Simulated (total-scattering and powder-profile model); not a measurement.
# G(r) of TiS₂ with X-rays and with neutrons

TiS₂ in the trigonal space group P3̄m1, a = 3.421 Å and c = 20.183 Å (computed by DFT). Both functions were computed from this structure, cut at Q = 25 Å⁻¹.

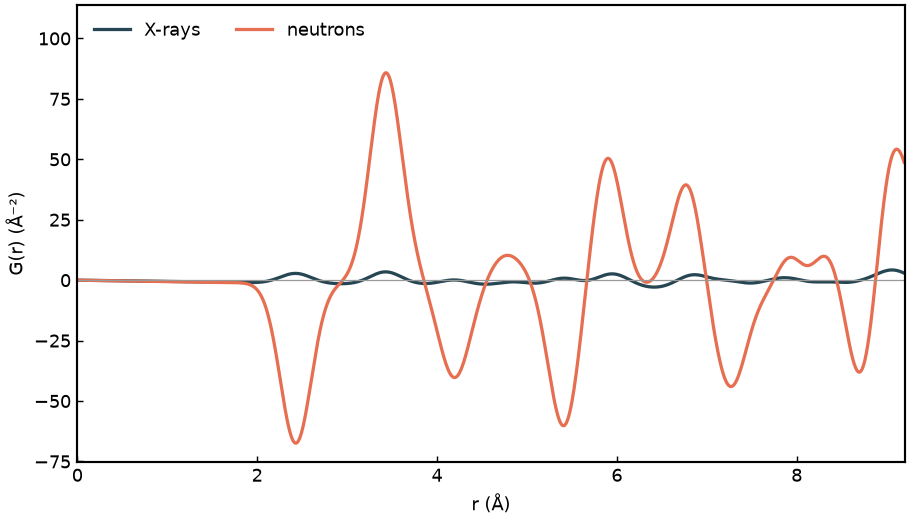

Every pair of atoms contributes at the same distance to both curves, but not with the same weight, since it counts by the product of what both atoms scatter. Ti–Ti pairs, nearest at 3.42 Å, have a weight of 1.49 with X-rays and 20.90 with neutrons (1 would be a pair of average scatterers). X-rays weigh atoms by their electrons (Ti 22 and S 16), neutrons by nuclear scattering lengths (Ti −3.4 fm and S 2.8 fm).
